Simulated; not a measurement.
# Heat capacity of W from its phonons

Tungsten (W) in the cubic space group Im3̄m, a = 3.184 Å. The phonons behind the curve were computed with PBE by linear response on a 4 × 4 × 4 mesh of wavevectors (a plane-wave cutoff of 844 eV and 16 × 16 × 16 k-points).

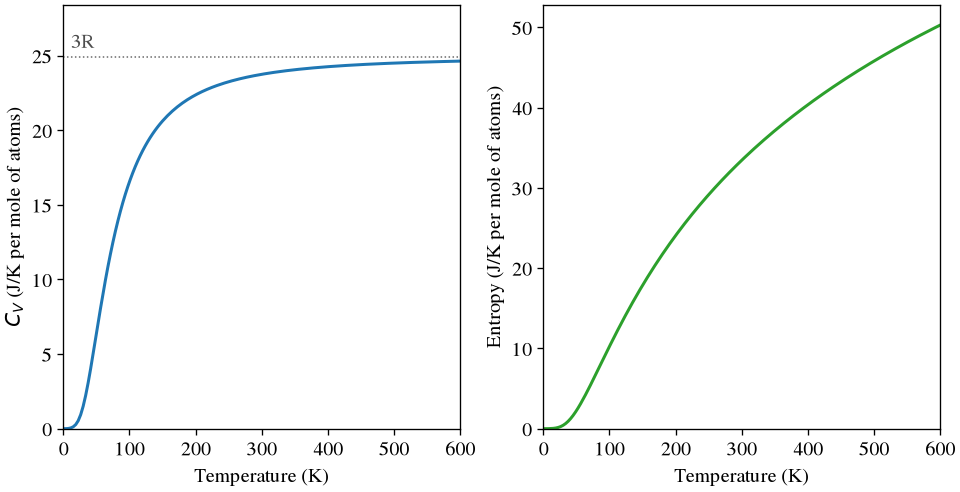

At 300 K the heat capacity is 23.8 J/K per mole of atoms, 95 % of the classical 3R = 24.9. Half of 3R is reached at 75 K and 90 % at 203 K. The highest phonon frequency is 216 cm⁻¹, which corresponds to 311 K: far below that temperature the stiffest modes are hardly excited. The vibrational entropy at 300 K is 33.4 J/K per mole of atoms. The calculation is harmonic and at constant volume, so a measured heat capacity at constant pressure lies somewhat higher at high temperature.

Run time: 91 s on 16 threads of Arm Neoverse V2, shared host (DFPT phonons and electron-phonon coupling, PBE, W, 1 atom, k-mesh 16×16×16, cutoff 843.6 eV, q-mesh 4×4×4).
